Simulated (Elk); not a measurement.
# CsI: reflectivity and absorption

CsI (space group Pm3̄m, No. 221); a = 4.567 Å. Elk computed the response with PBE, in the random-phase approximation with local fields, on a mesh of 8 × 8 × 8 k-points, with Lorentzian lines of 0.20 eV full width, widened afterwards by a Gaussian of 0.52 eV to dampen the ripples of the k-mesh. The curves follow from the dielectric function.

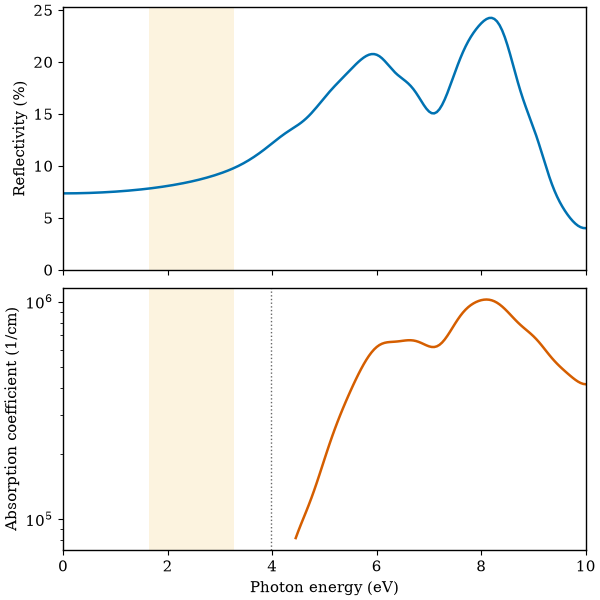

At normal incidence a surface in air reflects 8.1 % of light of 2.0 eV. In the range shown reflectivity peaks at 8.2 eV with 24 %. The dotted line marks the smallest vertical gap on the mesh, 3.98 eV. The absorption curve is drawn from 4.4 eV on, since nearer the gap the width of the lines shapes it. At 5.0 eV the coefficient is 190000 per cm, so the intensity falls to 1/e within 52.9 nm. Visible light is shaded. All of it lies below the calculated gap, so a perfect crystal would be colourless at this level.

Small bumps, above all near the onset, can be left over from the k-mesh. The attraction between electron and hole is left out; it would move strength to lower energies. Since PBE tends to underestimate gaps, a measured spectrum probably starts at higher energy, and what the run absorbs below the true gap is an error of the functional. Spin–orbit coupling, sizeable for I, isn't included.

Run time: 12 min on 4 threads of Arm Neoverse V2, shared host (Elk, PBE, LAPW, CsI, 2 atoms, k-mesh 8×8×8, local-field cutoff 2.2 1/bohr).
